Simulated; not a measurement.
# Band structure of Cd₂SeS

Cd₂SeS, trigonal, space group P3m1 (No. 156); a = 4.165 Å and c = 6.810 Å. The bands below were calculated with the PBEsol functional (a plane-wave cutoff of 420 eV and 9 × 9 × 4 k-points). Dots are the computed points. Zero is the top of the valence band.

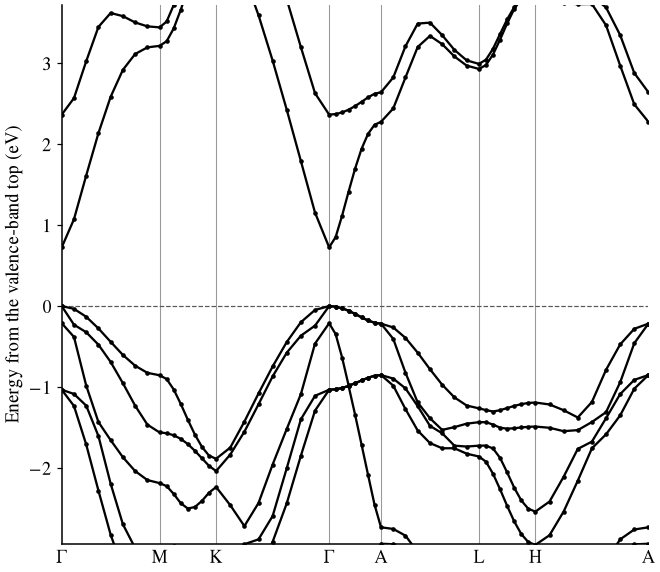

## Exercises

1. Where on the path does the valence band peak?
2. Where is the bottom of the conduction band?
3. Is the gap on this path direct, and how large is it?

## Answers

1. At Γ.
2. At Γ.
3. Direct, 0.73 eV.

PBEsol as a rule gives too small a gap, so the measured one is probably larger. The run leaves out spin–orbit coupling, which splits some of these bands by up to a few tenths of an eV. The structure is taken as given: this run doesn't tell whether it is the form that the compound takes at room conditions.

Wall times of the underlying runs (PBEsol+D3(BJ), Cd2SeS, 4 atoms, k-mesh 9×9×4, cutoff 420 eV), all on 2 threads of AMD EPYC 9R45 (Zen 5), shared host:

| run | dense mesh | wall time |
| --- | --- | --- |
| cell relaxation | – | 5 s |
| SCF, dense-mesh levels and bands, from a saved state | 18×18×10 | 16 s |
